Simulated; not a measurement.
# SrO$_{2}$: what the fields show

Input

```
crystal:
  lattice:
    - [4.2956137289, 0.0, 0.0]
    - [0.0, 4.2956137289, 0.0]
    - [0.0, 0.0, 4.8387055642]
  atoms:
    - { symbol: Sr, position: [0.0, 0.0, 0.0] }
    - { symbol: Sr, position: [0.5, 0.5, 0.5] }
    - { symbol: O, position: [0.3806798342, 0.3806798342, 0.0] }
    - { symbol: O, position: [0.1193201658, 0.8806798342, 0.5] }
    - { symbol: O, position: [0.6193201658, 0.6193201658, 0.0] }
    - { symbol: O, position: [0.8806798342, 0.1193201658, 0.5] }
basis:
  ecutwfc: 420
kpoints:
  mp_grid: { grid: [6, 6, 6] }
hamiltonian:
  xc: pbesol
scf:
  occupations: { method: gaussian, width: 0.02 }
output:
  forces: true
  stress: true
  eigenvalues: true
  write_density: true
  write_potential: true
  elf: true
  volumetric_format: npy
relax:
  adjacent_minimum: "off"
  f_tol: 0.01
  max_steps: 60
  cell: { stress_tol: 0.1 }
```

Launched as:

```sh
dft run input.yaml --threads 1 --pin off --max-ram 2560MiB --backend cpu --events-out ev --progress --plain --runs-dir out
```

Below, planes, directions and counts refer to the conventional cell (a = 4.30 Å, b = 4.30 Å, c = 4.84 Å, α = 90.00°, β = 90.00°, γ = 90.00°).

Space group P4₂/mnm.

These are results of an electronic-structure code, DFT PBEsol, scalar-relativistic, plane waves, PAW, not measurements.

The density is the valence pseudo-density of a PAW calculation; it isn't the true density close to the nuclei.

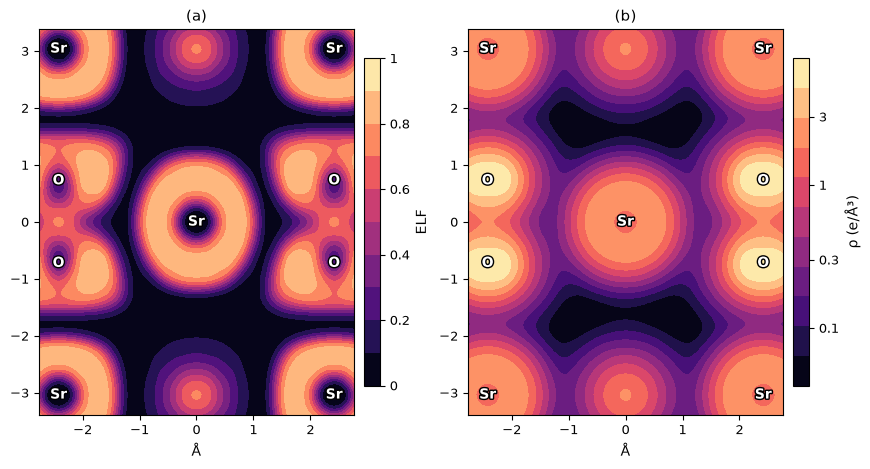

Figure 1. (a) electron localisation function; (b) valence electron density on the (110) plane of the conventional cell.

What do the fields say about this system?

- The section cuts through Sr and O sites.
- Atoms just off the plane (O, 0.7 Å away) can leave unmarked features too.
- O–O (1.45 Å): ρ is about 1.9 e/Å³ halfway; the ELF peaks at about 0.70 between the atoms.
- Sr–O (2.31 Å): ρ is about 0.35 e/Å³ halfway; the ELF is about 0.10 at the midpoint: a largely ionic contact.
- Sr–O (2.53 Å): the density is about 0.24 e/Å³ at the midpoint; the ELF is about 0.05 at the midpoint; a largely ionic contact.
- Between the atoms the lowest density in this plane is 0.04 e/Å³.
- The features right at Sr lie inside the PAW spheres, where the map follows smoothed inner orbitals and isn't to be read closely.

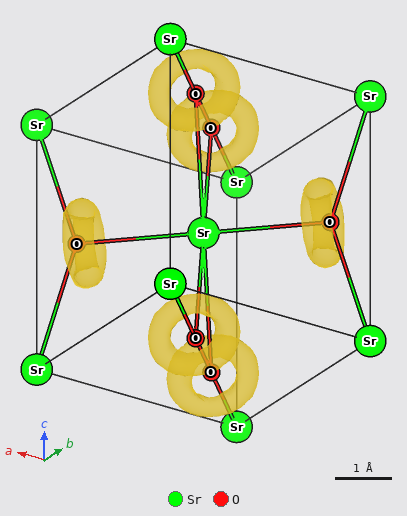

Figure 2. Isosurface of the electron localisation function at 0.85 (yellow), seen at an oblique angle. Core shells and regions of very low density are left out. Sticks mark near contacts.

Describe the localisation domains.

The surface consists of four regions wrapped around O (the valence shell of each), counted in one cell of 6 atoms. Any copies at cell faces, edges or corners count once.

Metal or insulator at this level of theory?

It is gapped, with a Kohn–Sham gap of 3.4 eV on the k-point mesh, an upper bound to the gap of this method.

Time and hardware: the PBEsol cell relaxation behind this (6 atoms in its input) took 12 s on one thread of Arm Neoverse V2, with a peak memory of 0.37 GiB. The host was shared with other jobs. The program was a development build.
